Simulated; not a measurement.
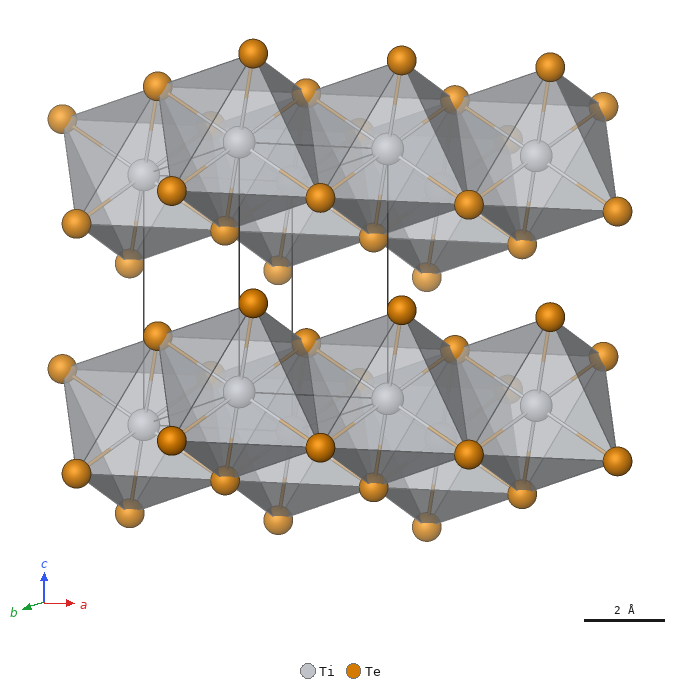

**Figure 1.** The input geometry (polyhedral view of the cell of the calculation, repeated 2 × 1 × 1, seen at an oblique angle; polyhedra are completed across the faces of the cell). An atom can appear more than once, as a periodic image.

**TiTe2: single-point calculation (part 1 of 2)**

System: TiTe2 (3 atoms in the cell).
Method: density functional or hybrid calculation with the settings of its input, plane waves, no spin polarisation.

The structure derives from an entry of the Crystallography Open Database. The geometry comes from this level: r2scan-rvv10. It belongs to a series of runs on one base structure; here: hamiltonian.xc.exx = 0.75 0.2078. Figures and captions count atoms from 1; the log counts them from 0 in places.

## Input file
```yaml
crystal:
  lattice:
    - [3.7903815437, 0.0, 0.0]
    - [-1.8951907719, 3.2825667069, 0.0]
    - [0.0, 0.0, 6.5558879831]
  atoms:
    - { symbol: Ti, position: [0.0, 0.0, 0.0] }
    - { symbol: Te, position: [0.6666666667, 0.3333333333, 0.2577957668] }
    - { symbol: Te, position: [0.3333333333, 0.6666666667, 0.7422042332] }
kpoints:
  mp_grid: { grid: [6, 6, 2] }
hamiltonian:
  xc:
    exchange: pbe
    correlation: pbe
    exx: { coeff: 0.75, omega: 0.2078 }
scf:
  occupations: { method: fermi_dirac, width: 0.02 }
  n_extra_bands: 4
output:
  forces: true
  stress: true
  eigenvalues: true
```

Hardware: 4 threads of Arm Neoverse N1, 112 GiB of memory available, shared host.

Launched with:
```bash
dft run input.yaml --threads 4 --pin off --max-ram 3686MiB --backend cpu --events-out ev --progress --plain --runs-dir out
```

## Log
```
Warning: output.stress: scf.convergence.dr2_threshold = 1e-7 eV (the SCF's general default) is looser than the 3e-10 eV advised for a printed stress (1e-10 eV for each atom of the cell: 3). What an SCF threshold leaves in a stress goes as its square root, and in the free energy as the threshold itself, and one threshold admits the most on a small cell: of the crystals measured, under no hybrid functional and no lock of the moments, on runs that ended without the residual-converged pass, on stresses that held no estimate of that error, the worst erred by over 100 MPa in a component at 1e-7 eV an atom and by under 5 at 1e-10. Set scf.convergence.dr2_threshold to 3e-10 eV or tighter. The threshold is an SCF's pass mark: one that does not reach it within its budget of iterations ends unconverged, or closes short of it on a stop that the run arms, and scf.convergence.dr2_threshold's page says what that costs each kind of run
Warning: output.stress: scf.exx.energy_threshold = 1e-6 eV is looser than the 3e-8 eV advised for a stress under a hybrid functional (1e-8 eV for each atom of the cell: 3). Every SCF of the exchange loop can meet its threshold on dr2 while the loop round them stops early: no threshold on dr2 bounds what that leaves in the stress. Set scf.exx.energy_threshold to 3e-8 eV or tighter. The threshold is the loop's pass mark: a loop that does not reach it within its budget of cycles ends unconverged, and scf.exx.energy_threshold's page has the law
scf.n_extra_bands = 4 over 22 filled bands (N_el = 44.0): the run solves 26 bands
Engine: dft, aarch64-unknown-linux-gnu
Pseudopotentials: kind: paw
Pseudopotential: Ti, paw, valence charge 12, recommended cutoff 420 eV (normal), Ti.paw
Pseudopotential: Te, paw, valence charge 16, recommended cutoff 420 eV (normal), Te.paw
Functional definition: unnamed
  parameter a_1 = 0.75
  parameter omega_1 = 0.2078/angstrom
  exchange = pbe_x + (-a_1)*pbe_x_sr(omega_1) + a_1*exact_x_sr(omega_1)
  correlation = pbe_c
Crystal: 3 atoms, lattice volume = 81.570 Å³
Basis set: ecut = 420 eV, 1605 PW (Γ), exchange–correlation on 54×54×90 points (8 copies of the dense FFT grid, shifted against one another)
Bands: 26, of which v1, the nominal top of the filled ones, is band 22 counted from 1 (21 counted from 0)
Symmetry: 12 space group operations
Space group: P-3m1 (ITA 164), of the structure as read, at distance tolerance 4.3e-5 Å
k-points: 14 of 72
Non-local potential: Ti, projectors of the file, l = 0: 3, l = 1: 2, l = 2: 3, l = 3: 1
Non-local potential: Te, projectors of the file, l = 0: 2, l = 1: 2, l = 2: 2, l = 3: 2
PAW form: soft (Blöchl's): semilocal exchange-correlation on the pseudo side does not see the compensation charge
PAW frozen core: Ti, regenerated for the run's functional, and the local potential with it (the file was generated under x = pbe(κ = 0.804, μ = 0.2195149727645171), c = pbe(β = 0.06672455060314922))
PAW frozen core: Te, regenerated for the run's functional, and the local potential with it (the file was generated under x = pbe(κ = 0.804, μ = 0.2195149727645171), c = pbe(β = 0.06672455060314922))
PAW one-centre angular grid: Ti, 590 points (default); XC on 64 Gauss nodes
PAW one-centre angular grid: Te, 590 points (default); XC on 64 Gauss nodes
Initial density: superposition of atomic densities (neutral atoms: chi_scale 0, normalization atom), corrected by the library's trained network
Initial wavefunctions: pseudopotential atomic-orbital guess
Functional: x = pbe(κ = 0.804, μ = 0.2195149727645171), c = pbe(β = 0.06672455060314922), warm-up for x = pbe(κ = 0.804, μ = 0.2195149727645171) + 0.75 (exact − pbe) at short range (hse, ω = 0.2078 Å⁻¹), c = pbe(β = 0.06672455060314922)
SCF iter   1: F=—  HF=-16461.665888 eV  |F-HF|=—  |Δ(HF+E_count)|=         —  Δρ=3.35e-3  dr2=8.26e-3  ethr=1.77e-3  ⟨swp⟩=5.4  Hψ=1400  notcnv=0
preconditioner: auto → Kerker (q_TF=auto, 2.462 Å⁻¹)  [metal: Δε(μ)=0.044 eV  Ē_g=5.974 eV  σ=0.020 eV  W_gap=0.50  n_scr=22 (ndim 8)  ℏωp=16.4 eV  f_vac=0.018  D(μ)=4.27/eV (n_scr^D=36)]
SCF iter   2: F=—  HF=-16461.666234 eV  |F-HF|=—  |Δ(HF+E_count)|=   3.45e-4  Δρ=2.29e-3  dr2=7.68e-3  ethr=1.88e-5  ⟨swp⟩=4.4  Hψ=967  notcnv=0
preconditioner: auto → none  [insulator: Δε(μ)=0.060 eV  Ē_g=5.949 eV  σ=0.020 eV  W_gap=0.62  n_scr=22 (ndim 8)  ℏωp=16.4 eV  f_vac=0.017  D(μ)=3.67/eV (n_scr^D=34)]
SCF iter   3: F=—  HF=-16461.672828 eV  |F-HF|=—  |Δ(HF+E_count)|=   6.59e-3  Δρ=7.05e-3  dr2=1.12e-1  ethr=1.74e-5  ⟨swp⟩=5.1  Hψ=997  notcnv=0  recentre
SCF iter   4: F=—  HF=-16461.665594 eV  |F-HF|=—  |Δ(HF+E_count)|=   7.23e-3  Δρ=1.01e-3  dr2=1.19e-3  ethr=1.74e-5  ⟨swp⟩=5.0  Hψ=961  notcnv=0
SCF iter   5: F=—  HF=-16461.665552 eV  |F-HF|=—  |Δ(HF+E_count)|=   4.15e-5  Δρ=3.07e-4  dr2=1.27e-4  ethr=2.71e-6  ⟨swp⟩=3.1  Hψ=816  notcnv=0
iter 6 solved again at ethr=1.96e-8 eV; its pass at ethr=2.89e-7 eV (dr2=8.60e-6 eV) is discarded
SCF iter   6: F=—  HF=-16461.665540 eV  |F-HF|=—  |Δ(HF+E_count)|=   1.18e-5  Δρ=1.12e-4  dr2=9.82e-6  ethr=1.96e-8  ⟨swp⟩=3.9  Hψ=1452  notcnv=0
eigensolver tolerance schedule calibrated: the retry pair's looser diagonalisation under-reported the residual by θ = 0.12 (0.11/decade); ethr = c·dr2/N_el runs at the constant in force after the calibration composes with the one it found (an armed cap, an earlier calibration), c = 8.9e-2
SCF iter   7: F=—  HF=-16461.665541 eV  |F-HF|=—  |Δ(HF+E_count)|=   6.70e-7  Δρ=2.81e-5  dr2=6.14e-7  ethr=1.96e-8  ⟨swp⟩=3.2  Hψ=739  notcnv=0
SCF iter   8: F=—  HF=-16461.665541 eV  |F-HF|=—  |Δ(HF+E_count)|=   1.94e-7  Δρ=1.54e-5  dr2=2.83e-7  ethr=1.24e-9  ⟨swp⟩=4.9  Hψ=961  notcnv=0
SCF iter   9: F=—  HF=-16461.665541 eV  |F-HF|=—  |Δ(HF+E_count)|=   2.66e-8  Δρ=3.84e-6  dr2=1.02e-8  ethr=5.73e-10  ⟨swp⟩=2.9  Hψ=690  notcnv=0
SCF iter  10: F=—  HF=-16461.665541 eV  |F-HF|=—  |Δ(HF+E_count)|=   1.90e-9  Δρ=1.93e-6  dr2=4.14e-9  ethr=2.07e-11  ⟨swp⟩=5.1  Hψ=1159  notcnv=0
SCF iter  11: F=-16461.665541 eV  HF=-16461.665541 eV  |F-HF|=5.24e-10  |Δ(HF+E_count)|=  4.37e-10  Δρ=8.17e-7  dr2=6.38e-10  ethr=8.39e-12  ⟨swp⟩=2.0  Hψ=671  notcnv=0
SCF 1 converged in 11 iterations: F = -16461.665541 eV  dr2 = 6.38e-10
  greatest PAW one-centre occupation: 0.999 electrons in one spin orbital (limit 2), on the Ti atom at site 0 (counted from 0), in its partial waves of l = 0
Initial density: handed on by an earlier stage of this run
Initial wavefunctions: those handed on with the density
Functional: x = pbe(κ = 0.804, μ = 0.2195149727645171) + 0.75 (exact − pbe) at short range (hse, ω = 0.2078 Å⁻¹), c = pbe(β = 0.06672455060314922)
Exchange kernel: α = 0.7500, screened, ω = 0.2078 Å⁻¹, Wigner–Seitz truncation, v(0) = 1032.3524 eV·Å³, q-mesh 6×6×2, nearest image of the exchange supercell L = 13.11 Å, pair-density grid 18×18×32, without the augmentation charges, whose exchange is taken in its separable form by FFT convolution over the k-point mesh (sized by the pseudopotential files, 24×24×45 at the most), smooth part of the exact exchange by density-matrix convolution
Frozen-core exchange: fock
iter 1 solved again at ethr=7.35e-3 eV; its pass at ethr=1.00e-1 eV (dr2=3.63e0 eV) is discarded
SCF iter   1: F=—  HF=-16488.670936 eV  |F-HF|=—  |Δ(HF+E_count)|=         —  Δρ=4.92e-2  dr2=4.69e0  ethr=7.35e-3  ⟨swp⟩=3.6  Hψ=1573  notcnv=0
eigensolver tolerance schedule calibrated: the retry pair's looser diagonalisation under-reported the residual by θ = 0.14 (0.12/decade); ethr = c·dr2/N_el runs at the constant in force after the calibration composes with the one it found (an armed cap, an earlier calibration), c = 6.5e-2
preconditioner: auto → none  [insulator: Δε(μ)=0.655 eV  Ē_g=10.234 eV  σ=0.020 eV  W_gap=1.00  n_scr=22 (ndim 8)  ℏωp=15.9 eV  f_vac=0.017  D(μ)=0.00/eV (n_scr^D=0)]
SCF iter   2: F=—  HF=-16489.291428 eV  |F-HF|=—  |Δ(HF+E_count)|=   6.20e-1  Δρ=7.11e-2  dr2=1.29e1  ethr=6.25e-3  ⟨swp⟩=4.9  Hψ=1099  notcnv=0  recentre
preconditioner: auto → Kerker (q_TF=auto, 2.462 Å⁻¹)  [metal: Δε(μ)=0.030 eV  Ē_g=8.198 eV  σ=0.020 eV  W_gap=0.34  n_scr=22 (ndim 8)  ℏωp=16.4 eV  f_vac=0.015  D(μ)=2.89/eV (n_scr^D=22)]
SCF iter   3: F=—  HF=-16487.643854 eV  |F-HF|=—  |Δ(HF+E_count)|=    1.65e0  Δρ=1.56e-2  dr2=1.04e0  ethr=6.25e-3  ⟨swp⟩=4.0  Hψ=972  notcnv=0
SCF iter   4: F=—  HF=-16487.836414 eV  |F-HF|=—  |Δ(HF+E_count)|=   1.93e-1  Δρ=2.82e-2  dr2=2.37e0  ethr=4.03e-4  ⟨swp⟩=5.0  Hψ=1139  notcnv=0  recentre
SCF iter   5: F=—  HF=-16487.553089 eV  |F-HF|=—  |Δ(HF+E_count)|=   2.83e-1  Δρ=1.93e-3  dr2=8.07e-1  ethr=4.03e-4  ⟨swp⟩=5.0  Hψ=1061  notcnv=0
SCF iter   6: F=—  HF=-16487.551547 eV  |F-HF|=—  |Δ(HF+E_count)|=   1.54e-3  Δρ=5.40e-4  dr2=3.27e-4  ethr=6.39e-6  ⟨swp⟩=3.9  Hψ=1055  notcnv=0
SCF iter   7: F=—  HF=-16487.551398 eV  |F-HF|=—  |Δ(HF+E_count)|=   1.49e-4  Δρ=2.96e-4  dr2=1.13e-4  ethr=4.84e-7  ⟨swp⟩=3.0  Hψ=813  notcnv=0
SCF iter   8: F=—  HF=-16487.551383 eV  |F-HF|=—  |Δ(HF+E_count)|=   1.48e-5  Δρ=2.51e-4  dr2=8.17e-5  ethr=1.67e-7  ⟨swp⟩=3.0  Hψ=765  notcnv=0
SCF iter   9: F=—  HF=-16487.551366 eV  |F-HF|=—  |Δ(HF+E_count)|=   1.75e-5  Δρ=3.83e-5  dr2=1.98e-6  ethr=1.21e-7  ⟨swp⟩=3.9  Hψ=792  notcnv=0
SCF iter  10: F=—  HF=-16487.551366 eV  |F-HF|=—  |Δ(HF+E_count)|=   3.85e-7  Δρ=4.52e-5  dr2=3.32e-6  ethr=2.94e-9  ⟨swp⟩=4.0  Hψ=1055  notcnv=0
SCF iter  11: F=-16487.551364 eV  HF=-16487.551366 eV  |F-HF|=2.13e-6  |Δ(HF+E_count)|=   6.11e-7  Δρ=4.77e-6  dr2=2.92e-8  ethr=2.94e-9  ⟨swp⟩=4.0  Hψ=745  notcnv=0
SCF 2 converged in 11 iterations: F = -16487.551364 eV  dr2 = 2.92e-8
  Residual-converged pass: ⟨swp⟩=3.9  Hψ=867  notcnv=0  max |occ|·‖R‖ = 6.6e-6 eV (tolerance 6.7e-6 eV)  dr2=2.71e-8  dr2_onsite=2.33e-9  max |Δocc| = 4.4e-10
  greatest PAW one-centre occupation: 1.000 electrons in one spin orbital (limit 2), on the Ti atom at site 0 (counted from 0), in its partial waves of l = 0
hybrid outer 1: dexx = +3.267e-1 eV, tail = 4.24e-1 eV
Exchange kernel: α = 0.7500, screened, ω = 0.2078 Å⁻¹, Wigner–Seitz truncation, v(0) = 1032.3524 eV·Å³, q-mesh 6×6×2, nearest image of the exchange supercell L = 13.11 Å, pair-density grid 18×18×32, without the augmentation charges, whose exchange is taken in its separable form by FFT convolution over the k-point mesh (sized by the pseudopotential files, 24×24×45 at the most), smooth part of the exact exchange by density-matrix convolution
Frozen-core exchange: fock
SCF iter   1: F=—  HF=-16488.015040 eV  |F-HF|=—  |Δ(HF+E_count)|=         —  Δρ=8.83e-3  dr2=2.16e-1  ethr=4.82e-3  ⟨swp⟩=4.0  Hψ=791  notcnv=0
preconditioner: auto → none  [insulator: Δε(μ)=0.329 eV  Ē_g=9.774 eV  σ=0.020 eV  W_gap=0.55  n_scr=22 (ndim 8)  ℏωp=16.3 eV  f_vac=0.017  D(μ)=1.65/eV (n_scr^D=8)]
SCF iter   2: F=—  HF=-16487.990432 eV  |F-HF|=—  |Δ(HF+E_count)|=   2.46e-2  Δρ=1.37e-3  dr2=8.53e-2  ethr=2.34e-4  ⟨swp⟩=4.0  Hψ=933  notcnv=0
SCF iter   3: F=—  HF=-16487.989701 eV  |F-HF|=—  |Δ(HF+E_count)|=   7.32e-4  Δρ=3.66e-4  dr2=1.19e-4  ethr=2.87e-6  ⟨swp⟩=4.0  Hψ=952  notcnv=0
SCF iter   4: F=—  HF=-16487.989648 eV  |F-HF|=—  |Δ(HF+E_count)|=   5.29e-5  Δρ=6.29e-5  dr2=7.93e-6  ethr=2.40e-7  ⟨swp⟩=3.9  Hψ=937  notcnv=0
SCF iter   5: F=—  HF=-16487.989645 eV  |F-HF|=—  |Δ(HF+E_count)|=   2.43e-6  Δρ=3.28e-5  dr2=1.16e-6  ethr=1.61e-8  ⟨swp⟩=4.0  Hψ=831  notcnv=0
SCF iter   6: F=—  HF=-16487.989645 eV  |F-HF|=—  |Δ(HF+E_count)|=   3.13e-7  Δρ=4.92e-6  dr2=1.39e-8  ethr=2.35e-9  ⟨swp⟩=3.3  Hψ=847  notcnv=0
SCF iter   7: F=—  HF=-16487.989645 eV  |F-HF|=—  |Δ(HF+E_count)|=   2.25e-9  Δρ=1.10e-6  dr2=9.56e-10  ethr=2.82e-11  ⟨swp⟩=4.0  Hψ=1202  notcnv=0
SCF iter   8: F=-16487.989645 eV  HF=-16487.989645 eV  |F-HF|=1.09e-11  |Δ(HF+E_count)|=  3.17e-10  Δρ=1.39e-7  dr2=1.56e-11  ethr=1.94e-12  ⟨swp⟩=3.5  Hψ=831  notcnv=0
SCF 3 converged in 8 iterations: F = -16487.989645 eV  dr2 = 1.56e-11
  Residual-converged pass: ⟨swp⟩=3.0  Hψ=937  notcnv=0  max |occ|·‖R‖ = 2.5e-7 eV (tolerance 2.7e-7 eV)  dr2=2.06e-11  dr2_onsite=8.47e-12  max |Δocc| = 2.3e-13
hybrid outer 2: dexx = +5.098e-2 eV, tail = 5.06e-2 eV, Δε = 5.45e-1 eV (about 3.13e-1 eV left of the loop's levels), ΔF = 8.40e-1 eV/Å (tail 1.66e0)
Exchange kernel: α = 0.7500, screened, ω = 0.2078 Å⁻¹, Wigner–Seitz truncation, v(0) = 1032.3524 eV·Å³, q-mesh 6×6×2, nearest image of the exchange supercell L = 13.11 Å, pair-density grid 18×18×32, without the augmentation charges, whose exchange is taken in its separable form by FFT convolution over the k-point mesh (sized by the pseudopotential files, 24×24×45 at the most), smooth part of the exact exchange by density-matrix convolution
Frozen-core exchange: fock
```

The run behind this (3 atoms in its input) took 52 s on 4 threads of Arm Neoverse N1. The machine was shared, so the time is rough. The program was a development build.
